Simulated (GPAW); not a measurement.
## CaSi2 (R-3m): the Si K absorption edge

Aim: the near-edge shape at the Si K edge of CaSi2 (R-3m), and what the core hole does to it.

Method: X-ray absorption from dipole matrix elements to empty bands, plane-wave PAW LDA, in GPAW 26.7.0.

## 1. Starting point

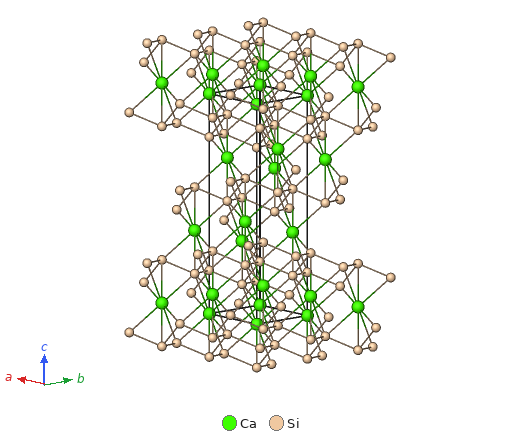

Start, viewed from a free direction; calcium green, silicon light orange. 2×2×1 cells are drawn. This picture shows the conventional cell, with its axes. Some periodic images of atoms are drawn too.

## 2. Ground state of the crystal

A plain self-consistent run shows whether there is a gap, which decides the set-up of the core-hole run.

Contents of scf.py:

```python
import numpy as np
from ase import Atoms
from ase.parallel import parprint, paropen
from gpaw import GPAW, PW, FermiDirac, Mixer, MixerDif, setup_paths
from gpaw.test import gen
setup_paths.insert(0, '.')
gen('Si', name='nch1s', xcname='LDA', corehole=(1, 0, 0), write_xml=True)
from gpaw.mpi import world
world.barrier()

atoms = Atoms('CaSi2',
    cell=[[1.91913073, 1.10801065, 5.27851329],
     [-1.91913073, 1.10801065, 5.27851329],
     [0, -2.21602129, 5.27851329]],
    scaled_positions=[[0, 0, 0],
     [0.19683955, 0.19683955, 0.19683955],
     [0.80316045, 0.80316045, 0.80316045]],
    pbc=True)
atoms.calc = calc = GPAW(legacy_gpaw=True, mode=PW(430), xc='LDA', setups={1: 'nch1s'},
    kpts={'size': (8, 8, 8), 'gamma': True}, occupations=FermiDirac(0.05),
    charge=0, mixer=Mixer(0.1, 5, 50), maxiter=150,
    convergence={'density': 0.0001}, txt='scf.txt')
energy = atoms.get_potential_energy() + calc.get_reference_energy()
ef = calc.get_fermi_level()
out = dict(energy=energy, fermi=ef, forces=atoms.get_forces().tolist())
parprint(f'all-electron energy {energy:.4f} eV, Fermi level {ef:.4f} eV')
ev = np.array([[calc.get_eigenvalues(k, s) for k in range(len(calc.get_ibz_k_points()))] for s in range(calc.get_number_of_spins())])
out['homo'], out['lumo'], out['counts'] = ev[ev < ef].max(), ev[ev > ef].min(), sorted(set((ev < ef).sum((0, 2)).tolist()))
out['filled'] = (ev[:, 0] < ef).sum(1).tolist()
import json
with paropen('out.json', 'w') as f:
    json.dump(out, f)
```

Launch:

```sh
$ OMP_NUM_THREADS=1 mpirun -n 4 gpaw python scf.py
```

Numbers of over 12 decimals in the logs are rounded to 6 here.

What it wrote:

```text
Input parameters:
  convergence: {density: 0.0001}
  kpts: {gamma: True,
         size: (8, 8, 8)}
  maxiter: 150
  mixer: {backend: pulay,
          beta: 0.1,
          method: separate,
          nmaxold: 5,
          weight: 50}
  mode: {ecut: 430.0,
         name: pw}
  occupations: {fixmagmom: False,
                name: fermi-dirac,
                width: 0.05}
  setups: {1: nch1s}

Initialize ...

[... PAW data sets ...]

Reference energy: -34183.839229  # eV

Spin-paired calculation

[... convergence settings ...]
Symmetries present (total): 2
  [... symmetry matrices ...]

512 k-points: 8 x 8 x 8 Monkhorst-Pack grid + [1/16,1/16,1/16]
150 k-points in the irreducible part of the Brillouin zone
       k-points in crystal coordinates                weights
   0:     0.00000000    0.00000000    0.00000000          1/512
   1:     0.00000000    0.00000000    0.12500000          2/512
   2:     0.00000000    0.00000000    0.25000000          2/512
   3:     0.00000000    0.00000000    0.37500000          2/512
   4:     0.00000000    0.00000000    0.50000000          1/512
   5:     0.12500000   -0.12500000    0.00000000          2/512
   6:     0.12500000   -0.12500000    0.12500000          4/512
   7:     0.12500000   -0.12500000    0.25000000          4/512
   8:     0.12500000   -0.12500000    0.37500000          4/512
   9:     0.12500000   -0.12500000    0.50000000          2/512
          ...
 149:     0.50000000    0.50000000    0.50000000          1/512

Wave functions: Plane wave expansion
  Cutoff energy: 430.000 eV
  Number of coefficients (min, max): 1352, 1395
  Pulay-stress correction: 0.000000 eV/Ang^3 (de/decut=0.000000)
  Using FFTW library
  Wavefunction extrapolation:
    Improved wavefunction reuse through dual PAW basis

Occupation numbers: Fermi-Dirac:
  width: 0.0500  # eV

Eigensolver
   Davidson(niter=2)

Densities:
  Coarse grid: 28*28*28 grid
  Fine grid: 56*56*56 grid
  Total Charge: 0.000000

Density mixing:
  Method: separate
  Backend: pulay
  Linear mixing parameter: 0.1
  old densities: 5
  Width of damping distribution: 1.1
  Damping of long wavelength oscillations: 50

[... Hamiltonian set-up ...]
Number of atoms: 3
Number of atomic orbitals: 13
Number of bands in calculation: 13
Number of valence electrons: 18
Bands to converge: occupied

... initialized

Initializing position-dependent things.

Density initialized from atomic densities
Creating initial wave functions:
  13 bands from LCAO basis set

       Si

       Si

       Ca

Atomic positions and initial magnetic moments

Positions:
   0 Ca     0.000000    0.000000    0.000000    ( 0.0000,  0.0000,  0.0000)
   1 Si    -0.000000    0.000000    3.117061    ( 0.0000,  0.0000,  0.0000)
   2 Si    -0.000000    0.000000   12.718479    ( 0.0000,  0.0000,  0.0000)

Unit cell:
           periodic     x           y           z      points  spacing
  1. axis:    yes    1.919131    1.108011    5.278513    28     0.1162
  2. axis:    yes   -1.919131    1.108011    5.278513    28     0.1162
  3. axis:    yes    0.000000   -2.216021    5.278513    28     0.1162

  Lengths:   5.724810   5.724810   5.724810
  Angles:   39.173104  39.173104  39.173104

Effective grid spacing dv^(1/3) = 0.1453

iter:   1   -15.407109
iter:   2   -15.518635   -0.72  -1.04
iter:   3   -15.494002   -1.21  -1.11
iter:   4   -15.511593   -1.58  -1.25
iter:   5   -15.482100   -2.87  -1.70
iter:   6   -15.480594   -3.29  -2.17
iter:   7   -15.480432c  -3.85  -2.33
iter:   8   -15.479746c  -4.58  -2.66
iter:   9   -15.479792c  -4.32  -3.08
iter:  10   -15.479705c  -5.83  -3.08
iter:  11   -15.479689c  -5.77  -3.40
iter:  12   -15.479690c  -6.84  -4.04c
iter:  13   -15.479690c  -7.86c -4.43c

Converged after 13 iterations.

Dipole moment: (0.000000, -0.000000, -0.000000) |e|*Ang

Energy contributions relative to reference atoms: (reference = -34183.839229)

Kinetic:        +13.562976
Potential:       -9.059050
External:        +0.000000
XC:             -19.349206
Entropy (-ST):   -0.007232
Local:           -0.630793
SIC:             +0.000000
--------------------------
Free energy:    -15.483306
Extrapolated:   -15.479690

Showing only first 2 kpts
 Kpt  Band  Eigenvalues  Occupancy
  0     7      4.57955    2.00000
  0     8      4.57955    2.00000
  0     9      7.41881    0.00000
  0    10      8.50518    0.00000

  1     7      3.52070    2.00000
  1     8      4.27463    2.00000
  1     9      7.68288    0.00000
  1    10      7.99940    0.00000

Fermi level: 5.53796

No gap
No difference between direct/indirect transitions

Forces in eV/Ang:
  0 Ca    0.00000   -0.00000   -0.00000
  1 Si    0.00000   -0.00000    0.05182
  2 Si    0.00000    0.00000   -0.05182
Scalar-relativistic atomic LDA calculation for Si (Silicon, Z=14)
Core hole in 1s state (1s occupation: 2.0)
450 radial gridpoints.
|------------------------------------------------|
|------------------------------------------------|
[... the atom generator's iteration count ...]

Energy contributions:
-------------------------
Kinetic:     +289.200818
XC:           -19.595459
Potential:   -558.407745
-------------------------
Total:       -288.802385

state      eigenvalue         ekin         rmax
-----------------------------------------------
1s^2.0 :   -65.348349    92.179850        0.073
2s^2.0 :    -5.098251    13.047377        0.456
2p^6.0 :    -3.513548    12.237934        0.387
3s^2.0 :    -0.399754     1.628943        1.773
3p^2.0 :    -0.152955     1.030438        2.146
-----------------------------------------------
(units: Bohr and Hartree)

Generating PAW setup
Kinetic energy of the core from tauc = 284.492433
Cutoffs:
rc(s)=2.000
rc(p)=2.000
rc(d)=2.000
rc(vbar)=1.800
rc(comp)=2.000
rc(nct)=2.000

Kinetic energy of the core states: 283.882055
Charge: 0.0
Core electrons: 10.0
Valence electrons: 4.0
Pseudo-core charge: 0.185992
Shape function alpha=2.500
Pseudo-electron charge 4.425116
state    eigenvalue         norm
--------------------------------
3s(2) :    -0.399754     1.114161
*s    :     0.600246
3p(2) :    -0.152955     1.005401
*p    :     0.847045
*d    :     0.000000
--------------------------------

Diagonalizing with gridspacing h=0.050

state   all-electron     PAW
-------------------------------
3s:      -0.399754    -0.399911
3p:      -0.152955    -0.153089
*d:                    0.032715
*f:                    0.069217
-------------------------------
all-electron energy -34199.3189 eV, Fermi level 5.5380 eV
```

It took 20 s on 4 MPI ranks of Arm Neoverse V2, shared host; peak memory 0.2 GiB.

The mesh shows no gap, so the system is treated as a metal and the core electron is put at the Fermi level (neutral cell).

## 3. Spectrum without a core hole, Si atom 2

Without a hole the spectrum is the empty density of states of the right symmetry on the absorber, weighted by matrix elements. It needs only the small cell and serves as the baseline. The data set with a hole of occupation 0 only carries the core orbital.

The absorber has 3 Si at 2.41 Å (pyramidal, site symmetry 3m).

Contents of xas.py:

```python
import numpy as np
from ase import Atoms
from ase.parallel import parprint, paropen
from gpaw import GPAW, PW, FermiDirac, Mixer, MixerDif, setup_paths
from gpaw.test import gen
setup_paths.insert(0, '.')
gen('Si', name='nch1s', xcname='LDA', corehole=(1, 0, 0), write_xml=True)
from gpaw.mpi import world
world.barrier()

atoms = Atoms('CaSi2',
    cell=[[1.91913073, 1.10801065, 5.27851329],
     [-1.91913073, 1.10801065, 5.27851329],
     [0, -2.21602129, 5.27851329]],
    scaled_positions=[[0, 0, 0],
     [0.19683955, 0.19683955, 0.19683955],
     [0.80316045, 0.80316045, 0.80316045]],
    pbc=True)
atoms.calc = calc = GPAW(legacy_gpaw=True, mode=PW(430), xc='LDA', setups={1: 'nch1s'},
    kpts={'size': (10, 10, 10), 'gamma': True}, occupations=FermiDirac(0.1),
    charge=0, mixer=Mixer(0.1, 5, 50), maxiter=150,
    convergence={'density': 0.0001}, txt='scf.txt')
energy = atoms.get_potential_energy() + calc.get_reference_energy()
ef = calc.get_fermi_level()
out = dict(energy=energy, fermi=ef, forces=atoms.get_forces().tolist())
parprint(f'all-electron energy {energy:.4f} eV, Fermi level {ef:.4f} eV')
ev = np.array([[calc.get_eigenvalues(k, s) for k in range(len(calc.get_ibz_k_points()))] for s in range(calc.get_number_of_spins())])
out['homo'], out['lumo'], out['counts'] = ev[ev < ef].max(), ev[ev > ef].min(), sorted(set((ev < ef).sum((0, 2)).tolist()))
out['filled'] = (ev[:, 0] < ef).sum(1).tolist()

from ase.units import Ha
from gpaw.xas import dipole_matrix_elements
nb = int(calc.get_number_of_electrons() / 2) + 43
top, nb = nb, nb + 8 + nb // 12
nscf = calc.fixed_density(kpts={'size': (8, 8, 8), 'gamma': True}, nbands=nb,
    convergence={'bands': top, 'eigenstates': 1e-5}, maxiter=60, txt='nscf.txt')
cell = atoms.cell.array
ops = [cell.T @ U.T @ np.linalg.inv(cell.T) for U in nscf.wfs.kd.symmetry.op_scc]
E = np.arange(-25, 34, 0.1)
fwhm = np.interp(E, [4, 25], [0.9, 3.5])
Y, X, zero, highest = 0, 0, 1e9, 1e9
for spin in range(nscf.get_number_of_spins()):
    wfs = nscf.wfs
    A = dipole_matrix_elements(wfs.setups[1])
    eps = np.zeros((wfs.kd.nibzkpts, nb))
    d = np.zeros((3, A.shape[1], wfs.kd.nibzkpts, nb), complex)
    for kpt in wfs.kpt_u:
        if kpt.s == spin and 1 in kpt.P_ani:
            eps[kpt.k] = kpt.eps_n * Ha
            d[:, :, kpt.k] = (kpt.weight * wfs.nspins / 2) ** 0.5 * np.inner(A, kpt.P_ani[1])
    world.sum(eps)
    world.sum(d)
    T = np.einsum('amkn,bmkn->abkn', d, d.conj()).real
    T = sum(np.einsum('ai,ijkn,bj->abkn', R, T, R) for R in ops) / len(ops)
    empty = eps > ef
    zero, highest = min(zero, eps[empty].min()), min(highest, eps[:, top - 1].min())
    lines = [(eps, T, empty)] if spin == 0 else lines + [(eps, T, empty)]
for eps, T, empty in lines:
    f = np.einsum('aakn->akn', T).reshape(3, -1)
    x = eps.ravel() - zero
    w = np.interp(x, E, fwhm) / 2.35482
    g = np.exp(-0.5 * ((E[:, None] - x) / w) ** 2) / (w * (2 * np.pi) ** 0.5)
    Y = Y + (f * empty.ravel()) @ g.T
    X = X + (f * ~empty.ravel()) @ g.T
out.update(E=E.round(2).tolist(), xas=Y.tolist(), xes=X.tolist(), zero=zero, valid=highest - zero, nk=len(eps), nb=nb)
for i in range(0, len(E), 10):
    parprint(f'{E[i]:7.2f}', *(f'{v:10.3e}' for v in Y[:, i]))
import json
with paropen('out.json', 'w') as f:
    json.dump(out, f)
```

Launch:

```sh
$ OMP_NUM_THREADS=1 mpirun -n 4 gpaw python xas.py
```

What it wrote:

```text
Input parameters:
  convergence: {density: 0.0001}
  kpts: {gamma: True,
         size: (10, 10, 10)}
  maxiter: 150
  mixer: {backend: pulay,
          beta: 0.1,
          method: separate,
          nmaxold: 5,
          weight: 50}
  mode: {ecut: 430.0,
         name: pw}
  occupations: {fixmagmom: False,
                name: fermi-dirac,
                width: 0.1}
  setups: {1: nch1s}

Initialize ...

[...]
*p    :     0.847045
*d    :     0.000000
--------------------------------

Diagonalizing with gridspacing h=0.050

state   all-electron     PAW
-------------------------------
3s:      -0.399754    -0.399911
3p:      -0.152955    -0.153089
*d:                    0.032715
*f:                    0.069217
-------------------------------
all-electron energy -34199.3222 eV, Fermi level 5.5197 eV
[...]
32.00  3.848e-06  3.848e-06  3.906e-06
  33.00  3.684e-06  3.684e-06  3.924e-06
[key lines of the parts left out:]
Converged after 13 iterations.
Dipole moment: (0.000000, -0.000000, -0.000000) |e|*Ang
Free energy:    -15.495146
Fermi level: 5.51971
```

The job ended after 88 s (4 MPI ranks; peak memory 0.39 GiB; 5.8 min of CPU time).

The Si K spectrum, Si atom 2, no core hole (energy from the lowest empty level; intensity scaled to a mean of 1 over the first 20 eV; polarised curves are means over the symmetry-equivalent atoms):

| E (eV) | isotropic | ε ⊥ c | ε ∥ c |
| --- | --- | --- | --- |
| -2.0 | 0.00 | 0.00 | 0.00 |
| -0.5 | 0.04 | 0.02 | 0.07 |
| 1.0 | 0.45 | 0.46 | 0.45 |
| 2.5 | 0.88 | 1.10 | 0.45 |
| 4.0 | 0.96 | 1.17 | 0.54 |
| 5.5 | 1.32 | 1.26 | 1.44 |
| 7.0 | 1.34 | 1.05 | 1.93 |
| 8.5 | 1.25 | 1.17 | 1.40 |
| 10.0 | 1.04 | 0.99 | 1.14 |
| 11.5 | 1.04 | 1.18 | 0.76 |
| 13.0 | 0.86 | 0.95 | 0.68 |
| 14.5 | 1.02 | 1.09 | 0.89 |
| 16.0 | 0.95 | 0.99 | 0.87 |
| 17.5 | 1.01 | 1.10 | 0.83 |
| 19.0 | 0.98 | 1.07 | 0.80 |
| 20.5 | 0.86 | 0.84 | 0.91 |
| 22.0 | 0.89 | 0.81 | 1.05 |
| 23.5 | 0.88 | 0.79 | 1.06 |
| 25.0 | 0.89 | 0.83 | 0.99 |
| 26.5 | 0.96 | 0.96 | 0.97 |
| 28.0 | 0.94 | 0.96 | 0.90 |

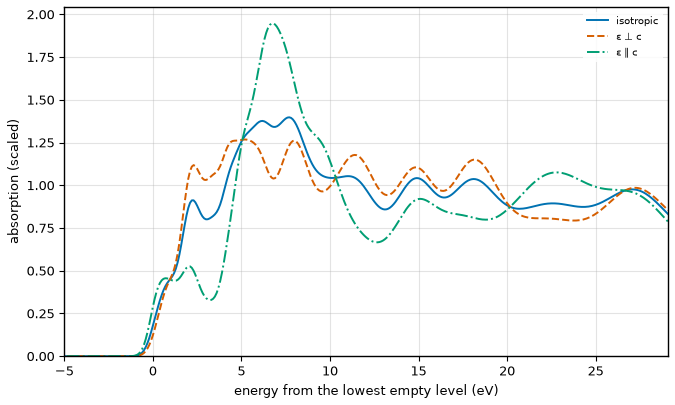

The Si K edge, Si atom 2, no core hole: main maxima at 6.2, 7.7 and 14.9 eV.

Main maxima below 24 eV (height): 2.3 eV (0.91), 6.2 eV (1.38), 7.7 eV (1.40), 14.9 eV (1.04) and 18.1 eV (1.04). A K edge sees empty p states on the absorber.

The same matrix elements for filled bands give the Si K emission of Si atom 2 (ground-state approximation; energy from the lowest empty level, largest value 1):

| E (eV) | emission |
| --- | --- |
| -24.0 | 0.00 |
| -22.5 | 0.00 |
| -21.0 | 0.00 |
| -19.5 | 0.00 |
| -18.0 | 0.00 |
| -16.5 | 0.00 |
| -15.0 | 0.00 |
| -13.5 | 0.00 |
| -12.0 | 0.00 |
| -10.5 | 0.02 |
| -9.0 | 0.07 |
| -7.5 | 0.07 |
| -6.0 | 0.10 |
| -4.5 | 0.22 |
| -3.0 | 0.88 |
| -1.5 | 0.95 |
| 0.0 | 0.07 |
| 1.5 | 0.00 |
| 3.0 | 0.00 |

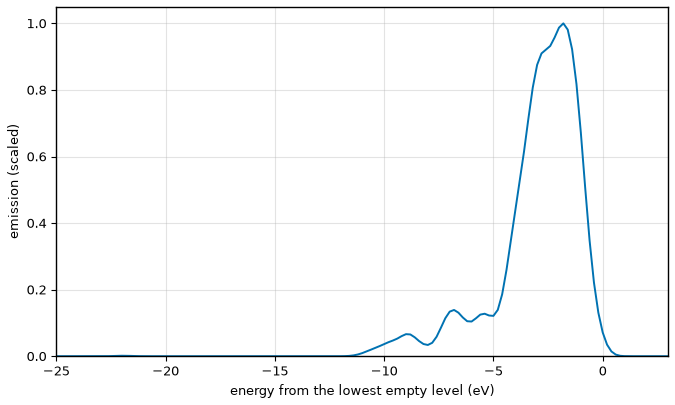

X-ray emission from the filled bands.

Emission maxima: -1.8 eV (1.00).

## 4. Reference energy of the supercell

The photon energy needs a difference of total energies, so the cell and mesh of the coming hole run are first run without a hole.

Edit scf.py of step 2 so:

```diff
@@ -10,12 +10,21 @@
 
-atoms = Atoms('CaSi2',
-    cell=[[1.91913073, 1.10801065, 5.27851329],
-     [-1.91913073, 1.10801065, 5.27851329],
-     [0, -2.21602129, 5.27851329]],
+atoms = Atoms('Ca4Si8',
+    cell=[[0, -4.43204258, -5.27851329],
+     [3.83826147, 2.21602129, -5.27851329],
+     [3.83826147, -2.21602129, 5.27851329]],
     scaled_positions=[[0, 0, 0],
-     [0.19683955, 0.19683955, 0.19683955],
-     [0.80316045, 0.80316045, 0.80316045]],
+     [0.5, 0.5, 0],
+     [0.5, 0, 0.5],
+     [0, 0.5, 0.5],
+     [0.80316045, 0.80316045, 0.19683955],
+     [0.30316045, 0.30316045, 0.19683955],
+     [0.30316045, 0.80316045, 0.69683955],
+     [0.80316045, 0.30316045, 0.69683955],
+     [0.19683955, 0.19683955, 0.80316045],
+     [0.69683955, 0.69683955, 0.80316045],
+     [0.69683955, 0.19683955, 0.30316045],
+     [0.19683955, 0.69683955, 0.30316045]],
     pbc=True)
-atoms.calc = calc = GPAW(legacy_gpaw=True, mode=PW(430), xc='LDA', setups={1: 'nch1s'},
-    kpts={'size': (8, 8, 8), 'gamma': True}, occupations=FermiDirac(0.05),
+atoms.calc = calc = GPAW(legacy_gpaw=True, mode=PW(430), xc='LDA', setups={4: 'nch1s'},
+    kpts={'size': (3, 3, 3), 'gamma': True}, occupations=FermiDirac(0.1),
     charge=0, mixer=Mixer(0.1, 5, 50), maxiter=150,
```

Launch:

```sh
$ OMP_NUM_THREADS=1 mpirun -n 4 gpaw python scf.py
```

What it wrote:

```text
Input parameters:
  convergence: {density: 0.0001}
  kpts: {gamma: True,
         size: (3, 3, 3)}
  maxiter: 150
  mixer: {backend: pulay,
          beta: 0.1,
          method: separate,
          nmaxold: 5,
          weight: 50}
  mode: {ecut: 430.0,
         name: pw}
  occupations: {fixmagmom: False,
                name: fermi-dirac,
                width: 0.1}
  setups: {4: nch1s}

Initialize ...

[...]
3s(2) :    -0.399754     1.114161
*s    :     0.600246
3p(2) :    -0.152955     1.005401
*p    :     0.847045
*d    :     0.000000
--------------------------------

Diagonalizing with gridspacing h=0.050

state   all-electron     PAW
-------------------------------
3s:      -0.399754    -0.399911
3p:      -0.152955    -0.153089
*d:                    0.032715
*f:                    0.069217
-------------------------------
all-electron energy -136797.2217 eV, Fermi level 5.5562 eV
[key lines of the parts left out:]
Converged after 14 iterations.
Dipole moment: (-0.000000, 0.000000, -0.000000) |e|*Ang
Free energy:    -61.919297
Fermi level: 5.55616
```

Run time: 18 s. Hardware: 4 MPI ranks; peak memory 0.23 GiB; 73 s of CPU time.

Reference energy: -136797.222 eV with the cores included.

(Part 1 of 3 ends here.)

[Banner, clock and machine lines of the logs are left out without a mark of their own.]

[Logs are printed without paths, hosts, clocks, repeated set-up lines and the standing remarks that a program may print on its own settings, such as how far it seeks lower states.]

[Hosts, paths, dates, database ids (printed as entryN), source tags and the programs' standing remarks are cut or masked in the printed files.]

[Lists of maxima count a maximum above −3 eV only where it reaches 4 % of the highest in the window and stands out from its surroundings by 2 % of it (1.5 % where it reaches 55 %); shoulders and weaker maxima are passed over, and of the rest the first, up to two pre-edge ones and the few strongest are named.]
